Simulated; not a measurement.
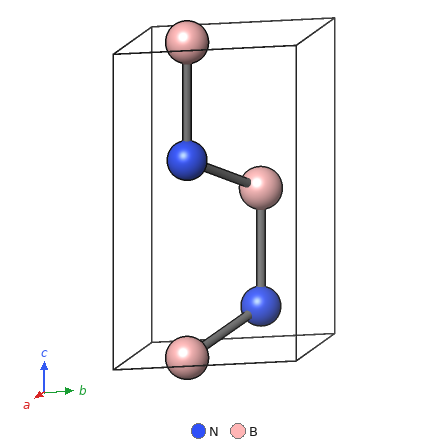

System: BN, space group P6_3mc (No. 186). The picture shows the cell.

Starting cell:
```yaml
crystal:
  lattice:
    - [2.55394, 0.00000, 0.00000]
    - [-1.27697, 2.21178, 0.00000]
    - [0.00000, 0.00000, 4.22685]
  atoms:
    - { symbol: N, position: [0.33333, 0.66667, 0.12528] }
    - { symbol: N, position: [0.66667, 0.33333, 0.62528] }
    - { symbol: B, position: [0.33333, 0.66667, 0.49972] }
    - { symbol: B, position: [0.66667, 0.33333, 0.99972] }
```

How it was computed, with an electronic-structure code: Born effective charges by linear response at the zone centre, in units of the proton charge, Cartesian axes of the given cell; plane-wave DFT, no spin polarisation. Level: PBEsol with D3(BJ).

- k mesh: 10×10×5
- occupations: fixed
- potentials: built-in PAW accurate
- wave cutoff: 900 eV
- density cutoff: 3600 eV
- program settings: xc grid level 2, xc grid task dfpt_response

Predict the mean Born effective charge of each atom. The cases: N 1; N 2; B 1; B 2.

All are equal in size, 1.88 e, and the charges add up to 0.00 e. The diagonal components of each atom differ by at most 0.10 e.

```csv
atom,mean Born effective charge (e),Born charge xx (e),Born charge zz (e)
N 1,-1.88,-1.843,-1.943
N 2,-1.88,-1.843,-1.943
B 1,1.88,1.843,1.943
B 2,1.88,1.843,1.943
```

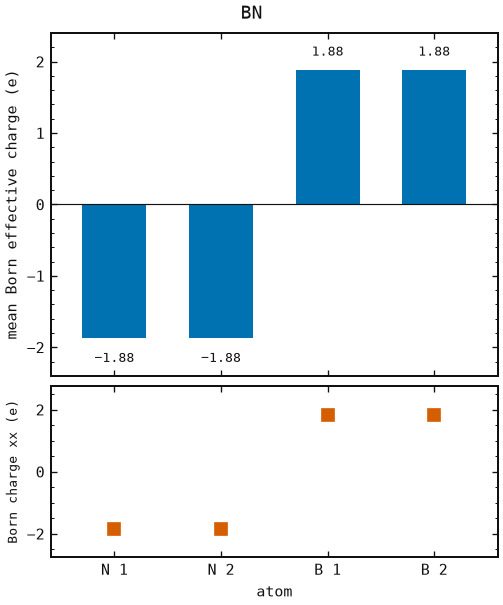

A run of the PBEsol+D3(BJ) phonon calculation behind this took 44 s on 2 threads of Intel Xeon 6975P-C (Granite Rapids), with a peak memory of 0.9 GiB. Command: `dft run input.yaml --threads 2 --pin off --max-ram 5120MiB --backend cpu --events-out ev --progress --plain --runs-dir out`. The host was shared, so the time is rough. The program was a development build.
